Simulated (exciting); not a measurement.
# The Zn K absorption edge of ZnSe, electron and core hole interacting

Stilleite (ZnSe), cubic, space group F4̄3m (No. 216), with a = 5.668 Å. The absorbing Zn atom has four Se at 2.45 Å as nearest neighbours. The Zn K edge comes from the Bethe–Salpeter equation on PBE bands in exciting, an all-electron program, with 18 empty bands on 5 × 5 × 5 k-points and a Lorentzian half width of 0.83 eV. The curves differ in how much of the interaction between the excited electron and the core hole they keep.

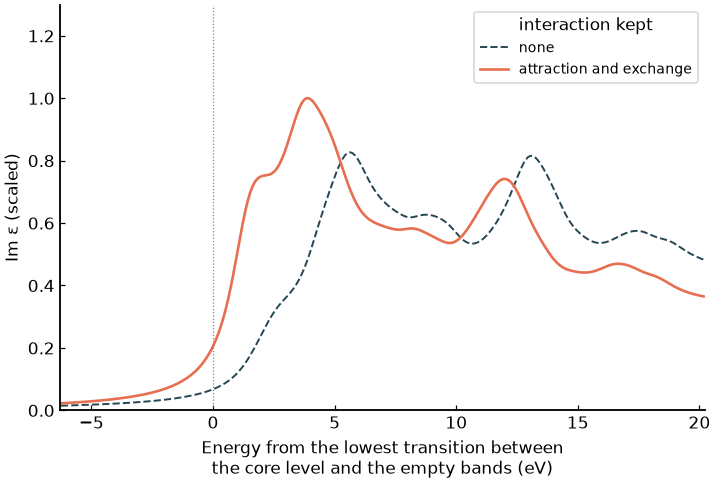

In the range drawn the curve without any interaction is highest at 5.6 and 13.1 eV, the one with the full interaction at 3.9 eV. Of the absorption drawn, the part below 3 eV rises from 7 to 17 %: the attraction between the electron and the hole moves weight down. The first bright line lies 1.1 eV above the plot's zero. On 125 k-points such energies aren't converged. Small wiggles at higher energy come partly from the coarse mesh.

Unless a measurement is named, the values are calculated.

Measured cost of this study's runs, whether or not they are used above (exciting, PBE, LAPW, ZnSe, 2 atoms), on shared hosts:

| run | k-mesh | empty bands | hardware | runs | wall time |
| --- | --- | --- | --- | --- | --- |
| SCF | 4×4×4 | – | 2 MPI ranks of Arm Neoverse V2 | 2 | 14 to 15 s each |
| core-level BSE | 5×5×5 | 18 | 2 MPI ranks of Arm Neoverse V2 | 1 | 27 min |
| independent-particle core spectrum, from stored matrix elements | 5×5×5 | 18 | 2 threads of Arm Neoverse V2 | 1 | 1.5 s |

Each time is that of one step. Some steps read the files of earlier runs, which need not all be listed here.
